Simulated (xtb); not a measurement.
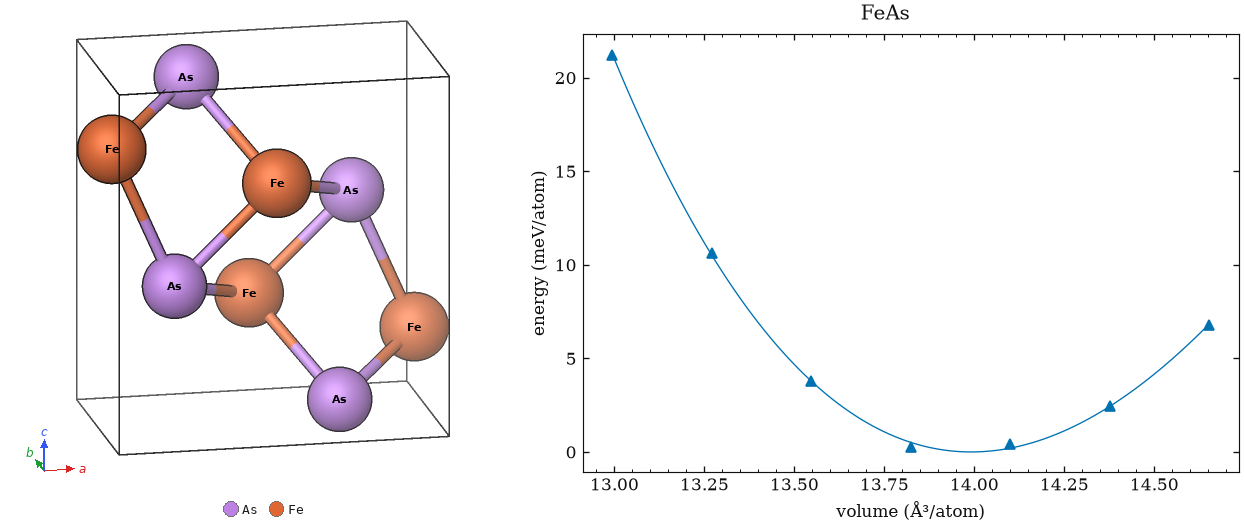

The picture above shows the energy against volume for FeAs, space group Pnma (No. 62). The conventional cell is drawn beside the plot.

Cell as given: a = 5.439 Å, b = 3.373 Å, c = 6.028 Å, α = 90.00°, β = 90.00°, γ = 90.00°; 8 atoms.

Method: interatomic potential or force field; energies at scaled volumes of the given cell, shape and fractions fixed, counted from the fit's minimum, third-order Birch-Murnaghan fit (xtb 6.7.1).

- method: GFN-FF
- potentials: GFN FF

How stiff is the solid, and where is its volume at rest?

A third-order Birch–Murnaghan fit gives V0 = 13.99 Å³/atom, B0 = 79.1 GPa.

Note: periodic GFN-FF energy per atom depends on the supercell; shape and atomic fractions are frozen while scaling, which makes layered, chain and framework solids too stiff.

The computed values:

```json
{"volume (Å³/atom)": "12.99", "energy (meV/atom)": "21.20"}
{"volume (Å³/atom)": "13.27", "energy (meV/atom)": "10.65"}
{"volume (Å³/atom)": "13.55", "energy (meV/atom)": "3.79"}
{"volume (Å³/atom)": "13.82", "energy (meV/atom)": "0.26"}
{"volume (Å³/atom)": "14.10", "energy (meV/atom)": "0.41"}
{"volume (Å³/atom)": "14.38", "energy (meV/atom)": "2.44"}
{"volume (Å³/atom)": "14.65", "energy (meV/atom)": "6.81"}
```

The xtb run behind this took 1.5 s on one thread of Intel Xeon at 2.5 GHz (Skylake/Cascade Lake). The command was `xtb POSCAR --gfnff --grad`. The host was shared, so the time is rough.
